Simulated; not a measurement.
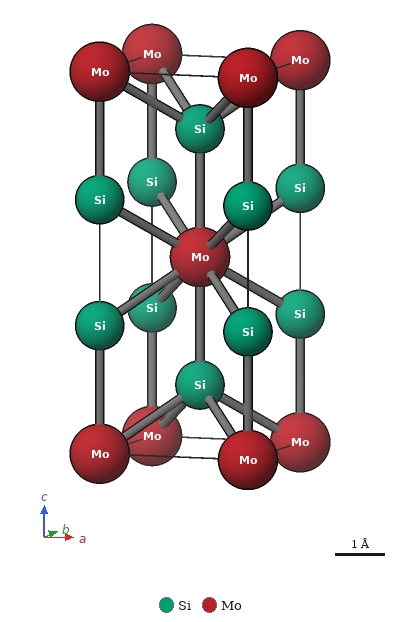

The structure as given in the input (ball-and-stick view of the cell 2 times as large as that of the calculation, set on its symmetry axes, seen slightly off an axis).

Run report: MoSi2, geometry relaxation

System: MoSi2 (3 atoms in the cell).
Method: DFT PBE, scalar-relativistic, plane waves, PAW, no spin polarisation.

The structure derives from an entry of the Crystallography Open Database. It belongs to a series of runs on one base structure; here: cell and atoms relaxed tightly for response.

**Input**
```yaml
crystal:
  lattice:
    - [-1.6084236828, 1.6084236828, 3.9365100029]
    - [1.6084236828, -1.6084236828, 3.9365100029]
    - [1.6084236828, 1.6084236828, -3.9365100029]
  atoms:
    - { symbol: Si, position: [0.3350991394, 0.3350991394, 0.0] }
    - { symbol: Si, position: [0.6649008606, 0.6649008606, 0.0] }
    - { symbol: Mo, position: [0.0, 0.0, 0.0] }
basis:
  ecutwfc: 420
kpoints:
  mp_grid: { grid: [18, 18, 18] }
hamiltonian:
  xc: pbe
scf:
  occupations: { method: fermi_dirac, width: 0.15 }
output:
  forces: true
  stress: true
  eigenvalues: true
relax:
  adjacent_minimum: "off"
  f_tol: 0.001
  max_steps: 60
  cell: { stress_tol: 0.01 }
```

Launched with:
```bash
dft run input.yaml --threads 1 --pin off --max-ram 3072MiB --backend cpu --events-out ev --progress --plain --runs-dir out
```

**Output**
```
Engine: dft, x86_64-unknown-linux-gnu
Pseudopotentials: kind: paw
Pseudopotential: Si, paw, valence charge 4, recommended cutoff 420 eV (normal), Si.paw
Pseudopotential: Mo, paw, valence charge 14, recommended cutoff 420 eV (normal), Mo.paw
Functional definition: PBE
  parameter kappa = 0.804
  parameter beta = 0.06672455060314922
  exchange = pbe_x(kappa = kappa, mu = beta*pi^2/3)
  correlation = pbe_c(beta = beta)
Crystal: 3 atoms, lattice volume = 40.735 Å³
Basis set: ecut = 420 eV, 793 PW (Γ), exchange–correlation on 64×64×64 points (8 copies of the dense FFT grid, shifted against one another)
Bands: 15, of which v1, the nominal top of the filled ones, is band 11 counted from 1 (10 counted from 0)
Symmetry: 16 space group operations
Space group: I4/mmm (ITA 139), of the structure as read, at distance tolerance 3.4e-5 Å
k-points: 480 of 5832
Non-local potential: Si, projectors of the file, l = 0: 2, l = 1: 2, l = 2: 2
Non-local potential: Mo, projectors of the file, l = 0: 3, l = 1: 2, l = 2: 2, l = 3: 1
PAW form: soft (Blöchl's): semilocal exchange-correlation on the pseudo side does not see the compensation charge
PAW one-centre angular grid: Si, 110 points (default); XC on 64 Gauss nodes
PAW one-centre angular grid: Mo, 590 points (default); XC on 64 Gauss nodes
Initial density: superposition of atomic densities (neutral atoms: chi_scale 0, normalization atom), corrected by the library's trained network
Initial wavefunctions: pseudopotential atomic-orbital guess
Functional: x = pbe(κ = 0.804, μ = 0.2195149727645171), c = pbe(β = 0.06672455060314922)
SCF iter   1: F=—  HF=-6229.138243 eV  |F-HF|=—  |Δ(HF+E_count)|=         —  Δρ=4.43e-3  dr2=7.51e-3  ethr=1.77e-3  ⟨swp⟩=5.0  Hψ=40306  notcnv=0
preconditioner: auto → Kerker (q_TF=auto, 2.462 Å⁻¹)  [metal: Δε(μ)=0.087 eV  Ē_g=7.648 eV  σ=0.150 eV  W_gap=0.14  n_scr=10 (ndim 8)  ℏωp=21.8 eV  f_vac=0.000  D(μ)=0.36/eV (n_scr^D=0)]
SCF iter   2: F=—  HF=-6229.137368 eV  |F-HF|=—  |Δ(HF+E_count)|=   8.75e-4  Δρ=2.31e-3  dr2=1.91e-3  ethr=3.41e-5  ⟨swp⟩=1.2  Hψ=11192  notcnv=0
SCF iter   3: F=—  HF=-6229.137089 eV  |F-HF|=—  |Δ(HF+E_count)|=   2.79e-4  Δρ=5.14e-4  dr2=1.94e-4  ethr=8.69e-6  ⟨swp⟩=2.3  Hψ=12094  notcnv=0
SCF iter   4: F=—  HF=-6229.137050 eV  |F-HF|=—  |Δ(HF+E_count)|=   3.88e-5  Δρ=1.40e-4  dr2=6.63e-6  ethr=8.80e-7  ⟨swp⟩=2.4  Hψ=9725  notcnv=0
SCF iter   5: F=—  HF=-6229.137052 eV  |F-HF|=—  |Δ(HF+E_count)|=   2.21e-6  Δρ=2.40e-5  dr2=1.98e-7  ethr=3.01e-8  ⟨swp⟩=2.1  Hψ=10053  notcnv=0
SCF iter   6: F=-6229.137052 eV  HF=-6229.137052 eV  |F-HF|=1.31e-9  |Δ(HF+E_count)|=   2.05e-9  Δρ=4.01e-6  dr2=5.10e-9  ethr=4.55e-10  ⟨swp⟩=4.9  Hψ=30168  notcnv=0
SCF 1 converged in 6 iterations: F = -6229.137052 eV  dr2 = 5.10e-9
  greatest PAW one-centre occupation: 0.998 electrons in one spin orbital (limit 2), on the Mo atom at site 2 (counted from 0), in its partial waves of l = 0
relax step   1: F+E_penalty+E_count = -6229.13705243 eV  Δ(F+E_penalty+E_count) = +0.000e0 eV  max|allowed force component| = 1.668e-2 eV/Å  Δτ_max = 0.0000 Å  P = +0.124 GPa  Ω = 40.735 Å³  (6 SCF iters, dr2 threshold 1.00e-7 eV, accepted)
Crystal: 3 atoms, lattice volume = 40.759 Å³
Initial density: handed on by an earlier stage of this run
Initial wavefunctions: those handed on with the density
iter 1 solved again at ethr=1.19e-8 eV; its pass at ethr=3.10e-3 eV (dr2=2.61e-6 eV) is discarded
SCF iter   1: F=—  HF=-6229.137080 eV  |F-HF|=—  |Δ(HF+E_count)|=         —  Δρ=1.12e-4  dr2=4.28e-6  ethr=1.19e-8  ⟨swp⟩=2.7  Hψ=45194  notcnv=0
preconditioner: auto → Kerker (q_TF=auto, 2.462 Å⁻¹)  [metal: Δε(μ)=0.004 eV  Ē_g=7.639 eV  σ=0.150 eV  W_gap=0.01  n_scr=10 (ndim 8)  ℏωp=21.8 eV  f_vac=0.000  D(μ)=0.36/eV (n_scr^D=0)]
SCF iter   2: F=—  HF=-6229.137083 eV  |F-HF|=—  |Δ(HF+E_count)|=   2.30e-6  Δρ=6.23e-5  dr2=1.30e-6  ethr=1.19e-8  ⟨swp⟩=2.0  Hψ=10437  notcnv=0
SCF iter   3: F=-6229.137082 eV  HF=-6229.137082 eV  |F-HF|=8.32e-8  |Δ(HF+E_count)|=   4.22e-7  Δρ=1.38e-5  dr2=1.13e-7  ethr=1.10e-9  ⟨swp⟩=2.2  Hψ=26713  notcnv=0
SCF 2 converged in 3 iterations: F = -6229.137082 eV  dr2 = 1.13e-7
relax step   2: F+E_penalty+E_count = -6229.13708224 eV  Δ(F+E_penalty+E_count) = -2.980e-5 eV  max|allowed force component| = 2.224e-3 eV/Å  Δτ_max = 0.0007 Å  P = -0.022 GPa  Ω = 40.759 Å³  energy of the carried Pulay correction = -5.644e-6 eV  (3 SCF iters, dr2 threshold 2.42e-7 eV, accepted)
Crystal: 3 atoms, lattice volume = 40.756 Å³
iter 1 solved again at ethr=7.99e-10 eV; its pass at ethr=3.10e-3 eV (dr2=1.76e-7 eV) is discarded
SCF iter   1: F=—  HF=-6229.137082 eV  |F-HF|=—  |Δ(HF+E_count)|=         —  Δρ=2.25e-5  dr2=3.10e-7  ethr=7.99e-10  ⟨swp⟩=2.3  Hψ=43068  notcnv=0
SCF iter   2: F=—  HF=-6229.137085 eV  |F-HF|=—  |Δ(HF+E_count)|=   3.28e-6  Δρ=1.21e-5  dr2=1.04e-7  ethr=7.99e-10  ⟨swp⟩=2.2  Hψ=10978  notcnv=0
SCF iter   3: F=-6229.137085 eV  HF=-6229.137085 eV  |F-HF|=5.90e-9  |Δ(HF+E_count)|=   3.58e-8  Δρ=2.67e-6  dr2=6.82e-9  ethr=7.17e-11  ⟨swp⟩=3.0  Hψ=29042  notcnv=0
SCF 3 converged in 3 iterations: F = -6229.137085 eV  dr2 = 6.82e-9
relax step   3: F+E_penalty+E_count = -6229.13708523 eV  Δ(F+E_penalty+E_count) = -2.991e-6 eV  max|allowed force component| = 1.329e-3 eV/Å  Δτ_max = 0.0001 Å  P = -0.005 GPa  Ω = 40.756 Å³  energy of the carried Pulay correction = -4.963e-6 eV  (3 SCF iters, dr2 threshold 1.58e-8 eV, accepted)
Crystal: 3 atoms, lattice volume = 40.755 Å³
iter 1 solved again at ethr=3.85e-10 eV; its pass at ethr=3.10e-3 eV (dr2=8.48e-8 eV) is discarded
SCF iter   1: F=—  HF=-6229.137082 eV  |F-HF|=—  |Δ(HF+E_count)|=         —  Δρ=9.67e-6  dr2=9.66e-8  ethr=3.85e-10  ⟨swp⟩=2.0  Hψ=42301  notcnv=0
preconditioner: auto → Kerker (q_TF=auto, 2.462 Å⁻¹)  [metal: Δε(μ)=0.004 eV  Ē_g=7.640 eV  σ=0.150 eV  W_gap=0.01  n_scr=10 (ndim 8)  ℏωp=21.8 eV  f_vac=0.000  D(μ)=0.36/eV (n_scr^D=0)]
SCF iter   2: F=—  HF=-6229.137086 eV  |F-HF|=—  |Δ(HF+E_count)|=   3.34e-6  Δρ=4.52e-6  dr2=1.86e-8  ethr=3.85e-10  ⟨swp⟩=2.4  Hψ=9759  notcnv=0
SCF iter   3: F=—  HF=-6229.137086 eV  |F-HF|=—  |Δ(HF+E_count)|=   5.23e-9  Δρ=2.02e-6  dr2=4.36e-9  ethr=8.47e-11  ⟨swp⟩=2.0  Hψ=10258  notcnv=0
SCF iter   4: F=-6229.137086 eV  HF=-6229.137086 eV  |F-HF|=2.73e-12  |Δ(HF+E_count)|=   1.35e-9  Δρ=2.89e-7  dr2=1.90e-11  ethr=1.00e-12  ⟨swp⟩=3.4  Hψ=29599  notcnv=0
SCF 4 converged in 4 iterations: F = -6229.137086 eV  dr2 = 1.90e-11
relax step   4: F+E_penalty+E_count = -6229.13708561 eV  Δ(F+E_penalty+E_count) = -3.856e-7 eV  max|allowed force component| = 1.775e-4 eV/Å  Δτ_max = 0.0001 Å  P = -0.000 GPa  Ω = 40.755 Å³  energy of the carried Pulay correction = -4.704e-6 eV  (4 SCF iters, dr2 threshold 1.10e-10 eV, accepted)
Initial wavefunctions: pseudopotential atomic-orbital guess (no wavefunctions were taken with the density)
iter 1 solved again at ethr=2.40e-8 eV; its pass at ethr=3.10e-3 eV (dr2=5.29e-6 eV) is discarded
SCF iter   1: F=—  HF=-6229.137085 eV  |F-HF|=—  |Δ(HF+E_count)|=         —  Δρ=1.06e-6  dr2=1.68e-10  ethr=2.40e-8  ⟨swp⟩=3.1  Hψ=62704  notcnv=0
eigensolver tolerance schedule: the retry pair's looser diagonalisation over-reported the residual by 31511.18 of it (diagonalisation noise at 0.32 of the residual, at the tolerance the schedule requests for it); recorded, not acted on — ethr = c·dr2/N_el stays at c = 1.0e-1
SCF iter   2: F=—  HF=-6229.137089 eV  |F-HF|=—  |Δ(HF+E_count)|=   3.61e-6  Δρ=5.70e-7  dr2=7.74e-11  ethr=1.00e-12  ⟨swp⟩=3.1  Hψ=15553  notcnv=0
SCF iter   3: F=—  HF=-6229.137089 eV  |F-HF|=—  |Δ(HF+E_count)|=  2.73e-12  Δρ=3.51e-7  dr2=1.67e-11  ethr=1.00e-12  ⟨swp⟩=1.0  Hψ=7200  notcnv=0
SCF iter   4: F=-6229.137089 eV  HF=-6229.137089 eV  |F-HF|=1.82e-12  |Δ(HF+E_count)|=  8.19e-12  Δρ=4.95e-8  dr2=9.86e-13  ethr=1.00e-12  ⟨swp⟩=4.0  Hψ=29557  notcnv=0
SCF 5 converged in 4 iterations: F = -6229.137089 eV  dr2 = 9.86e-13
relax step   5: F+E_penalty+E_count = -6229.13708896 eV  Δ(F+E_penalty+E_count) = -3.349e-6 eV  max|allowed force component| = 1.791e-4 eV/Å  Δτ_max = 0.0000 Å  P = -0.000 GPa  Ω = 40.755 Å³  stress off target by 3.52e-4 GPa  SCF on the basis re-selected at this cell (its energy is not comparable with the rows above)  (4 SCF iters)
```

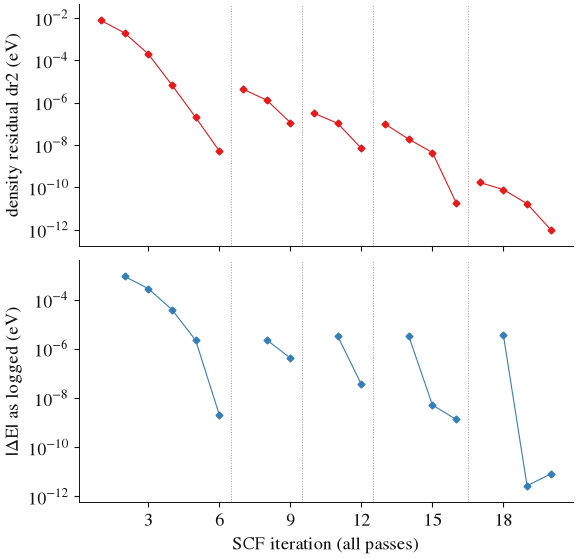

Convergence of the self-consistent field: density residual dr2 and size of the energy change against the SCF iteration. The dotted lines part the SCF passes of the relaxation: geometry steps, rejected trials and re-solves on a re-selected basis. The 5 passes take 3 to 6 iterations each, 20 in all.

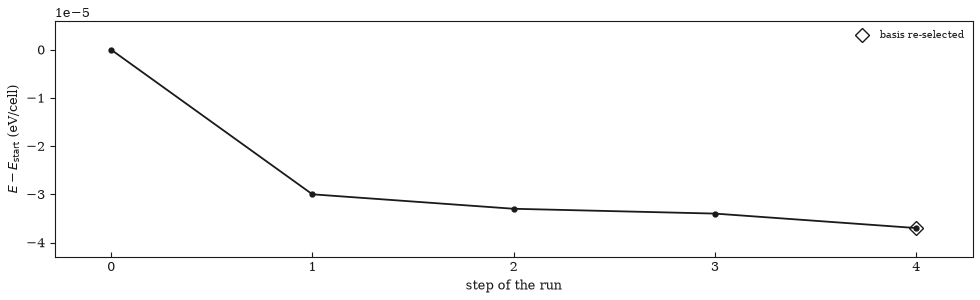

Progress of the relaxation, step by step (the first geometry is step 0 here and step 1 in the log). No atom moves by more than 0.005 Å relative to the cell. The space group stays I4/mmm (No. 139). Over 3 geometry steps the energy falls by next to nothing (0.0 meV per cell of the calculation). Largest force component: 0.017 eV/Å at the start, 0.00018 eV/Å at the end. Pressure: 0.12 GPa at the start and 0.00 GPa at the end. A last SCF at the same geometry on a re-selected plane-wave basis shifts the energy by next to nothing (0.0 meV per cell of the calculation). (Atoms are counted from 1 in the order of the input.)

```
basis re-selected at this cell: Δ(F+E_penalty+E_count) = -3.349e-6 eV, ΔP = +0.000 GPa vs the last step (what re-selecting the basis moved, of the pressure what is left beyond the Pulay correction that the steps carried, after the strain that the cell walked since its last selection, with what the two solves' SCF thresholds leave and, on support functions, any second-order correction that the steps lacked; it is no measure of the basis error at this ecutwfc). This SCF's stress stands 3.52e-4 GPa from its target on what of the cell is left free (relax.cell.stress_tol is 1.00e-2 GPa) and its largest allowed force component is 1.79e-4 eV/Å (relax.f_tol is 1.00e-3 eV/Å): within both
SCF converged after 4 iterations
Free energy (F): -6229.137089 eV
Harris-Foulkes:  -6229.137089 eV  (|F-HF|=1.82e-12)
Internal energy: -6229.107542 eV  (E = F + TS)
E sigma→0 (E₀):  -6229.122315 eV
Entropy (-TS):   -0.029547 eV (-9.849 meV/atom)
Fermi energy:    15.731681 eV
--- Per-component energies (eV) ---
  E_band       = -51.324294
  E_kinetic    = 530.162535
  E_local      = -1158.309175  (includes V_loc(G=0)·N_el)
  E_nonlocal   = 192.531774
  E_hartree    = 430.712847
  E_xc         = -298.059767
  E_vxc        = -328.272768  (∫ρ·V_xc dr)
  E_paw        = -4226.706317  (= ΣΔE_a)
  E_vpaw       = -148.862419  (= ΣTr[D̂ρ^β])
  E_aug_tail   = 0.000041  (compensation charges beyond the density's cutoff)
  E_ewald      = -1699.439480
  E_smearing   = -0.029547  (= −TS)
  E_closure    = 0.000000  (closes the sum)
  Σ components = -6229.137089   (vs F -6229.137089, Δ=0.00e0)
--- Forces (eV/Å), atoms counted from 1 ---
  atom   1  Si    -0.00000000    -0.00000000    -0.00017910
  atom   2  Si     0.00000000    -0.00000000     0.00017910
  atom   3  Mo     0.00000000     0.00000000     0.00000000
  max |Σ_I F_I| component: 2.78e-17 eV/Å
--- Stress (GPa, compression-positive) ---
        0.000066       0.000000      -0.000000
        0.000000       0.000066       0.000000
        0.000000       0.000000      -0.000352
  P = ⅓ Tr σ = -0.0001 GPa (-0.001 kbar)
--- Band table (eV; the first three rows and the last of 480) ---
  k-point 0: bands = ["-45.0042", "-19.1463", "-19.0731", "-19.0731", "2.4160", "9.4333", "12.3027", "12.7473", "13.1523", "13.1523", "16.0942", "18.8073", "18.9790", "19.2155", "19.2155"]
  k-point 1: bands = ["-45.0032", "-19.1449", "-19.0804", "-19.0793", "2.5108", "9.5178", "11.9384", "12.7721", "12.9098", "13.5524", "15.7311", "18.4829", "19.0718", "19.1483", "19.2611"]
  k-point 2: bands = ["-45.0002", "-19.1407", "-19.1009", "-19.0972", "2.7907", "9.7540", "11.4175", "12.3214", "12.8499", "14.1151", "14.8626", "18.0186", "18.9972", "19.3683", "19.3850"]
  k-point 479: bands = ["-45.0037", "-19.1688", "-19.0747", "-19.0747", "4.2819", "5.7115", "12.2827", "13.5806", "15.1638", "15.1638", "15.2548", "15.2548", "16.2242", "20.4116", "20.7178"]
--- Relaxed structure (4 steps of the walk, 4 accepted, 1 SCFs on fresh bases) ---
  F+E_penalty+E_count = -6229.13708896 eV   max|allowed force component| = 1.791e-4 eV/Å   (the final SCF, on the basis selected at the relaxed cell)
  cell:  # Å, volume = 40.7548 Å³
    - [-1.608303199832435, 1.608303199832435, 3.9389712225160944]
    - [1.608303199832435, -1.608303199832435, 3.9389712225160944]
    - [1.608303199832435, 1.608303199832435, -3.9389712225160944]
  atoms:
    - { symbol: Si, position: [0.3349964410013255, 0.3349964410013255, 1.723092603792638e-36] }
    - { symbol: Si, position: [0.6650035589986745, 0.6650035589986745, -2.0217687273534207e-35] }
    - { symbol: Mo, position: [-1.721388634359464e-21, -1.7213886343594567e-21, 1.1537468444058387e-35] }
```

**Trajectory as extended XYZ (Å, eV, eV/Å), 5 frames, from step=1 to step=5**
```
3
Lattice="-1.6084 1.6084 3.9365 1.6084 -1.6084 3.9365 1.6084 1.6084 -3.9365" Properties=species:S:1:pos:R:3:forces:R:3 step=1 energy=-6229.13705 pressure_GPa=0.12
Si    0.0000    0.0000    2.6382    0.0000   0.0000  -0.0167
Si    0.0000    0.0000    5.2348    0.0000   0.0000   0.0167
Mo    0.0000    0.0000    0.0000    0.0000   0.0000   0.0000
3
Lattice="-1.6082 1.6082 3.9397 1.6082 -1.6082 3.9397 1.6082 1.6082 -3.9397" Properties=species:S:1:pos:R:3:forces:R:3 step=2 energy=-6229.13708 pressure_GPa=-0.02
Si    0.0000    0.0000    2.6397    0.0000   0.0000  -0.0022
Si    0.0000    0.0000    5.2397    0.0000   0.0000   0.0022
Mo    0.0000    0.0000    0.0000    0.0000   0.0000   0.0000
3
Lattice="-1.6083 1.6083 3.9391 1.6083 -1.6083 3.9391 1.6083 1.6083 -3.9391" Properties=species:S:1:pos:R:3:forces:R:3 step=3 energy=-6229.13709 pressure_GPa=-0.00
Si    0.0000    0.0000    2.6392    0.0000   0.0000  -0.0013
Si    0.0000    0.0000    5.2389    0.0000   0.0000   0.0013
Mo    0.0000    0.0000    0.0000    0.0000   0.0000   0.0000
3
Lattice="-1.6083 1.6083 3.9390 1.6083 -1.6083 3.9390 1.6083 1.6083 -3.9390" Properties=species:S:1:pos:R:3:forces:R:3 step=4 energy=-6229.13709 pressure_GPa=-0.00
Si    0.0000    0.0000    2.6391    0.0000   0.0000  -0.0002
Si    0.0000    0.0000    5.2389    0.0000   0.0000   0.0002
Mo    0.0000    0.0000    0.0000    0.0000   0.0000   0.0000
3
Lattice="-1.6083 1.6083 3.9390 1.6083 -1.6083 3.9390 1.6083 1.6083 -3.9390" Properties=species:S:1:pos:R:3:forces:R:3 step=5 energy=-6229.13709 pressure_GPa=-0.00
Si    0.0000    0.0000    2.6391    0.0000   0.0000  -0.0002
Si    0.0000    0.0000    5.2389    0.0000   0.0000   0.0002
Mo    0.0000    0.0000    0.0000    0.0000   0.0000   0.0000
```

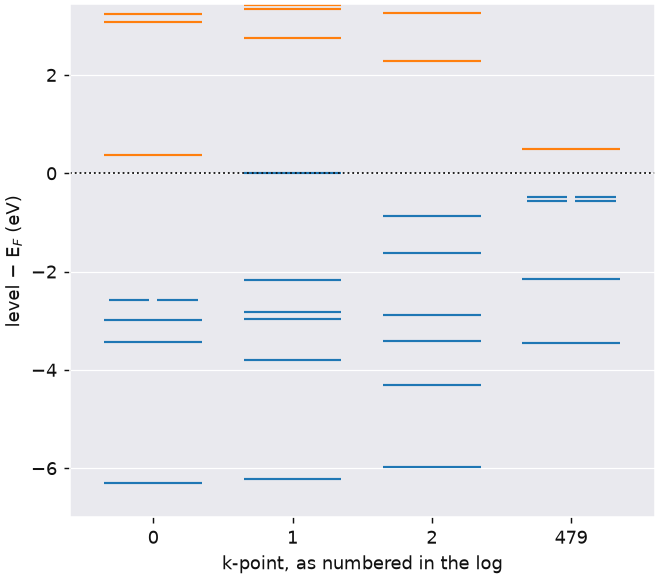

Kohn–Sham levels near the Fermi level (dotted) at the few k-points that the log prints; levels within 0.02 eV of each other stand side by side. The system is metallic on the full mesh.

**Summary**

- outcome: converged
- space group (tolerance 0.01 Å): I4/mmm (139)
- electrons treated: 22
- free energy: −6229.1371 eV
- Fermi energy: 15.732 eV
- gap on the k-point mesh: none (metallic)
- pressure: 0.00 GPa
- final volume: 40.75 Å³
- largest force (length of the vector) at the end: under 0.001 eV/Å
- final cell: a = 4.548 Å, b = 4.548 Å, c = 4.548 Å, α = 138.59°, β = 138.59°, γ = 60.01°
- hardware: 1 thread of Intel Xeon (Sapphire Rapids), 32 GiB of memory available, shared host
- wall time: 67 s
- peak memory: 0.64 GiB

Results for this metal are sensitive to the k-point mesh.
